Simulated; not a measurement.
**GeN2 (quintet): one geometry, many settings**

Aim: run GeN2 (quintet) at one geometry under a spread of methods and options, and see what each costs and gives.

Computed with an electronic-structure code, Gaussian basis. Level: the settings change from run to run.

37 further runs of the same task are left out: 13 for a known fault of the program, 10 that didn't finish, 14 set aside as unsound or not needed.

## 1. The system

The geometry is a PBE0/def2-TZVP stationary point (not a proven minimum) of the parent state, kept for this charge and spin. No spin-orbit coupling is included. The filled d shell of Ge may be among the frozen orbitals whatever the setting's name suggests; the logs give the count.

3 atoms, charge 0, spin multiplicity 5.

Atoms are counted from 1 here; the program's logs count them from 0.

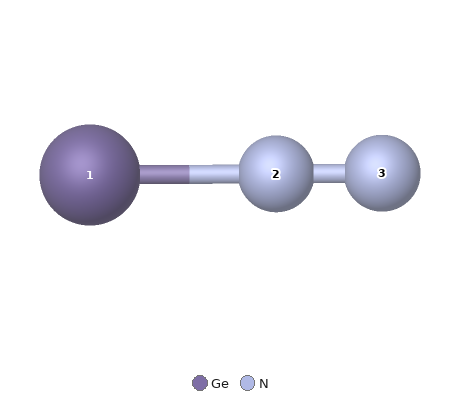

The geometry (germanium purple, nitrogen light blue); atoms are numbered from 1 in the order of the file.

Geometry (Å):

```
Ge    0.00000    0.00000    1.67940
N     0.00000    0.00000   -0.28190
N     0.00000    0.00000   -1.39750
```

## 2. HF/cc-pVDZ

File in.yaml:

```yaml
crystal:
  periodic: [false, false, false]
  atoms:
    - {symbol: Ge, position_ang: [0.000000, 0.000000, 1.679400]}
    - {symbol: N, position_ang: [0.000000, 0.000000, -0.281900]}
    - {symbol: N, position_ang: [0.000000, 0.000000, -1.397500]}
basis:
  gaussian: {orbitals: cc-pVDZ, point_charges: [{charge: 0.50, position_ang: [4.214, -0.518, 0.076]}]}
magnetization: {spin_polarized: true, initial_magnetization: 4}
hamiltonian: {xc: hf, pseudopotentials: {relativity: scalar}}
output: {forces: true, orbitals: {seedname: orbitals}}
```

Command:

```console
$ dft run in.yaml --threads 1 --pin off --events-out ev --progress --plain --max-ram 2393MiB
```

Log, cut to the lines that bear on the results:

```text
Functional definition: HF
  name "HF"
  cite "Fock, Z. Phys. 61, 126 (1930) doi:10.1007/BF01340294"
  parent pbe
[...]
605 factors; integrals over basis functions are off by at most 5.0e-4 eV
[...]
mean field -59897.78441716 eV, -2201.2029771542 hartree, gradient 4.7e-8 eV, S^2 6.022949; 5 other end points of the search recorded, 0 dependent functions left out
[...]
reference -59897.78441716 eV, -2201.2029771542 hartree; 25, 21 occupied and 30, 34 virtual orbitals, 605 factors
Total energy: -59897.78441716 eV, -2201.2029771542 hartree
Relativity: scalar
Atom 0 at     0.000000     0.000000     1.679400 Å, force    -0.110946     0.013638    -2.353282 eV/Å
Atom 1 at     0.000000     0.000000    -0.281900 Å, force     0.132604    -0.016300     9.629381 eV/Å
Atom 2 at     0.000000     0.000000    -1.397500 Å, force     0.010397    -0.001278    -7.218986 eV/Å
Dipole moment:    -0.071930     0.008842     0.964630 e Å
```

It took 7.5 s on 1 thread of Arm Neoverse V1, shared host.

From the report: ⟨S²⟩ of the determinant 6.023 (pure quintet: 6.00).

## 3. NEVPT2(4,5)/cc-pVDZ

File in.yaml:

```yaml
crystal:
  periodic: [false, false, false]
  atoms:
    - {symbol: Ge, position_ang: [0.000000, 0.000000, 1.679400]}
    - {symbol: N, position_ang: [0.000000, 0.000000, -0.281900]}
    - {symbol: N, position_ang: [0.000000, 0.000000, -1.397500]}
basis:
  gaussian: {orbitals: cc-pVDZ, point_charges: [{charge: 1.00, position_ang: [4.746, 0.080, -0.028]}]}
magnetization: {spin_polarized: false, initial_magnetization: 4}
hamiltonian: {pseudopotentials: {relativity: scalar}}
correlation: {method: sc_nevpt2, electrons: outside_noble_gas, active_space: {window: {electrons: 4, orbitals: 5}}}
scf: {lower_state_search: light}
```

Same command.

Log, cut to the lines that bear on the results:

```text
Functional definition: HF
  name "HF"
  cite "Fock, Z. Phys. 61, 126 (1930) doi:10.1007/BF01340294"
  parent pbe
[...]
605 factors; integrals over basis functions are off by at most 5.0e-4 eV
[...]
mean field -59897.60092359 eV, -2201.1962338899 hartree, gradient 8.1e-6 eV, S^2 6.000000; 9 other end points of the search recorded, 0 dependent functions left out
reference -59897.60092359 eV, -2201.1962338899 hartree; 25, 21 occupied and 30, 34 virtual orbitals, 605 factors
state -59897.60092359 eV, -2201.1962338899 hartree
state -59897.60092359 eV, -2201.1962338899 hartree; corrected -59906.46946844 eV, -2201.5221469019 hartree
state -59896.20574923 eV, -2201.1449621777 hartree
state -59896.20574923 eV, -2201.1449621777 hartree; corrected -59904.29867963 eV, -2201.4423718844 hartree
state -59897.60092359 eV, -2201.1962338899 hartree; corrected -59906.46946844 eV, -2201.5221469019 hartree
WARN: 1 active orbitals are nearly empty or full. The corrections depend on them more than the energy does, and are more stable in an active space without them
Total energy: -59906.46946844 eV, -2201.5221469019 hartree
Relativity: scalar
```

Run time: 12 s. Hardware: 1 thread of Arm Neoverse V1, shared host.

From the report: 5 determinants; active occupations 1.00, 1.00, 1.00, 1.00, 0.00. The report marks this result as in doubt.

## 4. NEVPT2(10,8)/cc-pVDZ

File in.yaml:

```yaml
crystal:
  periodic: [false, false, false]
  atoms:
    - {symbol: Ge, position_ang: [0.000000, 0.000000, 1.679400]}
    - {symbol: N, position_ang: [0.000000, 0.000000, -0.281900]}
    - {symbol: N, position_ang: [0.000000, 0.000000, -1.397500]}
basis:
  gaussian: {orbitals: cc-pVDZ}
magnetization: {spin_polarized: false, initial_magnetization: 4}
correlation: {method: sc_nevpt2, electrons: outside_noble_gas, active_space: {window: {electrons: 10, orbitals: 8}, states: [{multiplicity: 5, weights: [1, 0.5, 1]}, {multiplicity: 7, weights: [1]}], root: 2}}
output: {forces: true}
```

Same command.

Log, cut to the lines that bear on the results:

```text
Functional definition: HF
  name "HF"
  cite "Fock, Z. Phys. 61, 126 (1930) doi:10.1007/BF01340294"
  parent pbe
[...]
1034 factors; integrals over basis functions are off by at most 1.5e-7 eV
[...]
mean field -59430.39016198 eV, -2184.0265550876 hartree, gradient 2.0e-6 eV, S^2 6.000000; 9 other end points of the search recorded, 0 dependent functions left out
reference -59430.39016198 eV, -2184.0265550876 hartree; 25, 21 occupied and 30, 34 virtual orbitals, 1034 factors
state -59431.52386911 eV, -2184.0682180560 hartree
state -59431.46002053 eV, -2184.0658716641 hartree
state -59429.29818667 eV, -2183.9864257350 hartree
state -59431.52386911 eV, -2184.0682180560 hartree; corrected -59439.12384866 eV, -2184.3475121530 hartree
state -59431.46002053 eV, -2184.0658716641 hartree; corrected -59439.11897653 eV, -2184.3473331054 hartree
[...]
state -59423.86707117 eV, -2183.7868359217 hartree; corrected -59430.80883723 eV, -2184.0419411192 hartree
state -59431.52386911 eV, -2184.0682180560 hartree; corrected -59439.12384866 eV, -2184.3475121530 hartree
state -59431.46002053 eV, -2184.0658716641 hartree; corrected -59439.11897653 eV, -2184.3473331054 hartree
state -59429.29818667 eV, -2183.9864257350 hartree; corrected -59437.49663787 eV, -2184.2877132597 hartree
state -59424.35762913 eV, -2183.8048635942 hartree; corrected -59431.61418068 eV, -2184.0715369449 hartree
the orbitals are reached from a further start. From the first start the search ends at -59428.25131864 eV, -2183.9479540443 hartree
[...]
Total energy: -59437.49663787 eV, -2184.2877132597 hartree
Atom 0 at     0.000000     0.000000     1.679400 Å, force    -0.000000     0.000000     3.493175 eV/Å
Atom 1 at     0.000000     0.000000    -0.281900 Å, force     0.000000    -0.000000    18.037982 eV/Å
Atom 2 at     0.000000     0.000000    -1.397500 Å, force    -0.000000     0.000000   -21.531156 eV/Å
Dipole moment:    -0.000000     0.000000    -0.490883 e Å
```

Wall time 25 s (1 thread of Arm Neoverse V1, shared host).

From the report: 116 determinants; active occupations (of the averaged states) 1.99, 1.85, 1.53, 1.28, 0.99, 0.98, 0.74, 0.64.

## 5. CCSD(T) on ROHF/6-31G*

File in.yaml:

```yaml
crystal:
  periodic: [false, false, false]
  atoms:
    - {symbol: Ge, position_ang: [0.000000, 0.000000, 1.679400]}
    - {symbol: N, position_ang: [0.000000, 0.000000, -0.281900]}
    - {symbol: N, position_ang: [0.000000, 0.000000, -1.397500]}
basis:
  gaussian: {orbitals: "6-31G*"}
magnetization: {spin_polarized: false, initial_magnetization: 4}
correlation: {method: ccsd_t, electrons: outside_noble_gas}
```

The command is unchanged.

Log, cut to the lines that bear on the results:

```text
Functional definition: HF
  name "HF"
  cite "Fock, Z. Phys. 61, 126 (1930) doi:10.1007/BF01340294"
  parent pbe
[...]
584 factors; integrals over basis functions are off by at most 7.8e-4 eV
[...]
mean field -59423.17658561 eV, -2183.7614610453 hartree, gradient 1.9e-6 eV, S^2 6.000000; 9 other end points of the search recorded, 0 dependent functions left out
[...]
determinant -59423.17658561 eV, -2183.7614610453 hartree, with singles and doubles -59432.55136052 eV, -2184.1059776688 hartree
determinant -59422.97608689 eV, -2183.7540928535 hartree, with singles and doubles -59432.61544611 eV, -2184.1083327709 hartree
determinant -59421.64199911 eV, -2183.7050660317 hartree, with singles and doubles -59430.78587422 eV, -2184.0410972440 hartree
determinant -59420.76690652 eV, -2183.6729069723 hartree, with singles and doubles -59429.90924827 eV, -2184.0088818347 hartree
determinant -59423.17658561 eV, -2183.7614610453 hartree, with singles and doubles -59432.55871669 eV, -2184.1062480033 hartree
determinant -59422.97608689 eV, -2183.7540928535 hartree, with singles and doubles -59432.61482721 eV, -2184.1083100268 hartree
[...]
16 core orbitals not correlated: weight in the atoms' cores, before any rotation towards them, 0.997 or more for the frozen orbitals, at most 0.002 for the correlated occupied ones
reference -59422.97608689 eV, -2183.7540928535 hartree; 9, 5 occupied and 40, 44 virtual orbitals, 584 factors
second order -9.47968988 eV of doubles, -0.02143871 eV of singles
cycle   1  -9.63874085 eV  change   -5.4e-7 eV  update   1.8e-6
perturbative correction -0.41681198 eV, -0.0153175578 hartree
Total energy: -59433.03163973 eV, -2184.1236276042 hartree
```

It took 26 s on 1 thread of Arm Neoverse V1, shared host.

From the report: correlation -10.0556 eV; T1 0.021; largest double amplitude 0.07.

## 6. CCSDT(Q)/B on UHF/STO-3G

File in.yaml:

```yaml
crystal:
  periodic: [false, false, false]
  atoms:
    - {symbol: Ge, position_ang: [0.000000, 0.000000, 1.679400]}
    - {symbol: N, position_ang: [0.000000, 0.000000, -0.281900]}
    - {symbol: N, position_ang: [0.000000, 0.000000, -1.397500]}
basis:
  gaussian: {orbitals: STO-3G}
magnetization: {spin_polarized: true, initial_magnetization: 4}
correlation: {method: ccsdt_q_b, electrons: all}
```

Same command.

Log, cut to the lines that bear on the results:

```text
Functional definition: HF
  name "HF"
  cite "Fock, Z. Phys. 61, 126 (1930) doi:10.1007/BF01340294"
  parent pbe
[...]
389 factors; integrals over basis functions are off by at most 3.5e-8 eV
[...]
mean field -58748.99047486 eV, -2158.9855784553 hartree, gradient 2.3e-6 eV, S^2 6.029228; 6 other end points of the search recorded, 0 dependent functions left out
determinant -58748.99047486 eV, -2158.9855784553 hartree, with singles and doubles -58752.39416156 eV, -2159.1106616342 hartree
determinant -58747.06101498 eV, -2158.9146721122 hartree, with singles and doubles -58751.48088744 eV, -2159.0770994295 hartree
determinant -58746.32323714 eV, -2158.8875592767 hartree, with singles and doubles -58749.09222533 eV, -2158.9893177159 hartree
determinant -58745.65600392 eV, -2158.8630389082 hartree, with singles and doubles -58748.01721485 eV, -2158.9498118095 hartree
reference -58748.99047486 eV, -2158.9855784553 hartree; 25, 21 occupied and 3, 7 virtual orbitals, 389 factors
second order -2.91931318 eV of doubles, -0.00000000 eV of singles
cycle   1  -3.13756771 eV  change   -2.2e-1 eV  update   7.0e-2
[...]
cycle  26  -3.47700916 eV  change   -6.1e-7 eV  update   4.9e-6
perturbative correction -0.01856994 eV, -0.0006824328 hartree
Total energy: -58752.48605397 eV, -2159.1140386181 hartree
```

Wall time 35 s (1 thread of Arm Neoverse V1, shared host); peak memory 1.2 GiB.

From the report: ⟨S²⟩ of the determinant 6.029 (pure quintet: 6.00); correlation -3.4956 eV; T1 0.014; largest double amplitude 0.13.

## 7. CCSD on ROHF/STO-3G

Edit in.yaml of step 6 so:

```diff
@@ -8,3 +8,4 @@
   gaussian: {orbitals: STO-3G}
-magnetization: {spin_polarized: true, initial_magnetization: 4}
-correlation: {method: ccsdt_q_b, electrons: all}
+magnetization: {spin_polarized: false, initial_magnetization: 4}
+correlation: {method: ccsd, electrons: outside_noble_gas}
+scf: {lower_state_search: off}
```

Same command.

Log, cut to the lines that bear on the results:

```text
Functional definition: HF
  name "HF"
  cite "Fock, Z. Phys. 61, 126 (1930) doi:10.1007/BF01340294"
  parent pbe
[...]
309 factors; integrals over basis functions are off by at most 3.1e-5 eV
[...]
mean field -58748.94387307 eV, -2158.9838658708 hartree, gradient 3.3e-6 eV, S^2 6.000000; 0 other end points of the search recorded, 0 dependent functions left out
16 core orbitals not correlated, not the lowest: weight in the atoms' cores, before any rotation towards them, 0.738 or more for the frozen orbitals, at most 0.247 for the correlated occupied ones
reference -58748.94387307 eV, -2158.9838658708 hartree; 9, 5 occupied and 3, 7 virtual orbitals, 309 factors
second order -2.98008015 eV of doubles, -0.01210481 eV of singles
cycle   1  -3.19197554 eV  change   -2.0e-1 eV  update   6.0e-2
[...]
cycle  11  -3.39837625 eV  change   -1.3e-5 eV  update   1.4e-5
Total energy: -58752.34224932 eV, -2159.1087538946 hartree
Checks for a lower state left out: stability, starts, cluster_reference, orbital_swaps, neighbouring_geometries, increment
```

Run time: 0.3 s. Hardware: 1 thread of Arm Neoverse V1, shared host.

From the report: correlation -3.3984 eV; T1 0.019; largest double amplitude 0.13.

## 8. MP2 on ROHF/cc-pVDZ

Edit in.yaml of step 7 so:

```diff
@@ -7,5 +7,5 @@
 basis:
-  gaussian: {orbitals: STO-3G}
+  gaussian: {orbitals: cc-pVDZ}
 magnetization: {spin_polarized: false, initial_magnetization: 4}
-correlation: {method: ccsd, electrons: outside_noble_gas}
-scf: {lower_state_search: off}
+correlation: {method: mp2, electrons: outside_noble_gas}
+output: {forces: true}
```

Launched as before.

Log, cut to the lines that bear on the results:

```text
Functional definition: HF
  name "HF"
  cite "Fock, Z. Phys. 61, 126 (1930) doi:10.1007/BF01340294"
  parent pbe
[...]
605 factors; integrals over basis functions are off by at most 5.0e-4 eV
[...]
mean field -59430.39002246 eV, -2184.0265499603 hartree, gradient 2.0e-6 eV, S^2 6.000000; 10 other end points of the search recorded, 0 dependent functions left out
[...]
16 core orbitals not correlated: weight in the atoms' cores, before any rotation towards them, 0.999 or more for the frozen orbitals, at most 0.001 for the correlated occupied ones
reference -59430.39002246 eV, -2184.0265499603 hartree; 9, 5 occupied and 30, 34 virtual orbitals, 605 factors
second order -8.78223209 eV of doubles, -0.12321321 eV of singles
[...]
Total energy: -59439.29546776 eV, -2184.3538190387 hartree
Atom 0 at     0.000000     0.000000     1.679400 Å, force    -0.000000    -0.000000    -1.959854 eV/Å
Atom 1 at     0.000000     0.000000    -0.281900 Å, force     0.000000     0.000000    13.715418 eV/Å
Atom 2 at     0.000000     0.000000    -1.397500 Å, force     0.000000    -0.000000   -11.755564 eV/Å
Dipole moment:    -0.000000    -0.000000     0.923353 e Å
```

Wall time 9 s (1 thread of Arm Neoverse V1, shared host).

## 9. CASCI(8,7)/STO-3G

Edit in.yaml of step 8 so:

```diff
@@ -7,5 +7,5 @@
 basis:
-  gaussian: {orbitals: cc-pVDZ}
+  gaussian: {orbitals: STO-3G, fitting: {mean_field: def2-universal-jkfit}}
 magnetization: {spin_polarized: false, initial_magnetization: 4}
-correlation: {method: mp2, electrons: outside_noble_gas}
-output: {forces: true}
+correlation: {active_space: {window: {electrons: 8, orbitals: 7}, fixed_orbitals: true}}
+accuracy: high
```

Same command.

Log:

```text
Functional definition: HF
  name "HF"
  cite "Fock, Z. Phys. 61, 126 (1930) doi:10.1007/BF01340294"
  parent pbe
  exchange = exact_x
  correlation = 0
420 factors; integrals over basis functions are off by at most 1.6e-2 eV
mean field evaluation 1: about -58746.2349 eV, gradient 1.4e1 eV
mean field evaluation 2: about -58747.3954 eV, gradient 1.4e1 eV
mean field evaluation 4: about -58748.9355 eV, gradient 1.6e0 eV
mean field evaluation 8: about -58748.9636 eV, gradient 1.2e-7 eV
mean field evaluation 16: about -58747.0383 eV, gradient 1.6e0 eV
mean field evaluation 32: about -58746.1114 eV, gradient 7.3e-1 eV
mean field -58748.96356914 eV, -2158.9845896883 hartree, gradient 2.0e-8 eV, S^2 6.000000; 5 other end points of the search recorded, 0 dependent functions left out
reference -58748.96356914 eV, -2158.9845896883 hartree; 25, 21 occupied and 3, 7 virtual orbitals, 420 factors
state -58749.01875762 eV, -2158.9866178275 hartree
Total energy: -58749.01875762 eV, -2158.9866178275 hartree
```

Run time: 0.75 s. Hardware: 1 thread of Arm Neoverse V1, shared host.

From the report: 36 determinants; active occupations 2.00, 2.00, 1.00, 1.00, 1.00, 1.00, 0.00.

## 10. HF/cc-pVDZ

File in.yaml:

```yaml
crystal:
  periodic: [false, false, false]
  atoms:
    - {symbol: Ge, position_ang: [0.000000, 0.000000, 1.679400]}
    - {symbol: N, position_ang: [0.000000, 0.000000, -0.281900]}
    - {symbol: N, position_ang: [0.000000, 0.000000, -1.397500]}
basis:
  gaussian: {orbitals: cc-pVDZ, fitting: {mean_field: def2-universal-jkfit}}
magnetization: {spin_polarized: false, initial_magnetization: 4}
hamiltonian: {xc: hf}
output: {orbitals: {seedname: orbitals}}
```

Launched as before.

Log:

```text
Functional definition: HF
  name "HF"
  cite "Fock, Z. Phys. 61, 126 (1930) doi:10.1007/BF01340294"
  parent pbe
  exchange = exact_x
  correlation = 0
420 factors; integrals over basis functions are off by at most 1.6e-2 eV
mean field evaluation 1: about -59426.5183 eV, gradient 1.8e1 eV
mean field evaluation 2: about -59417.7657 eV, gradient 4.7e1 eV
mean field evaluation 4: about -59430.1665 eV, gradient 4.8e0 eV
mean field evaluation 8: about -59430.3861 eV, gradient 2.0e-1 eV
mean field evaluation 16: about -59430.1651 eV, gradient 2.1e0 eV
mean field evaluation 32: about -59424.9779 eV, gradient 1.5e1 eV
mean field evaluation 64: about -59430.1922 eV, gradient 6.9e-2 eV
mean field evaluation 96: about -59430.0693 eV, gradient 4.8e0 eV
mean field -59430.38646306 eV, -2184.0264191547 hartree, gradient 2.0e-5 eV, S^2 6.000000; 2 other end points of the search recorded, 0 dependent functions left out
reference -59430.38646306 eV, -2184.0264191547 hartree; 25, 21 occupied and 30, 34 virtual orbitals, 420 factors
Total energy: -59430.38646306 eV, -2184.0264191547 hartree
```

Run time: 1.6 s. Hardware: 1 thread of Arm Neoverse V1, shared host.

## 11. The runs in one table

 † marks a result that the program doubts.

```tsv
level	correlated	functions	energy (eV)	time
HF/cc-pVDZ (beside a point charge, relativity set)		55	-59897.7844	7.5 s
NEVPT2(4,5)/cc-pVDZ (beside a point charge, relativity set) †	outside noble gas	55	-59906.4695	12 s
NEVPT2(10,8)/cc-pVDZ (excited root 2 of an average)	outside noble gas	55	-59437.4966	25 s
CCSD(T) on ROHF/6-31G*	outside noble gas	65	-59433.0316	26 s
CCSDT(Q)/B on UHF/STO-3G	all	28	-58752.4861	35 s
CCSD on ROHF/STO-3G	outside noble gas	28	-58752.3422	0.3 s
MP2 on ROHF/cc-pVDZ	outside noble gas	55	-59439.2955	9 s
CASCI(8,7)/STO-3G		28	-58749.0188	0.75 s
HF/cc-pVDZ		55	-59430.3865	1.6 s
```

## 12. Results

```
quantity                           value
    runs                               9
quickest      CCSD on ROHF/STO-3G, 0.3 s
 slowest  CCSDT(Q)/B on UHF/STO-3G, 35 s
```

**Reading.** Total energies in different bases, with other cores or another treatment of relativity can't be set against each other. CCSDT(Q)/B on UHF/STO-3G took 115 times as long as CCSD on ROHF/STO-3G; the jobs differ in more than the method.
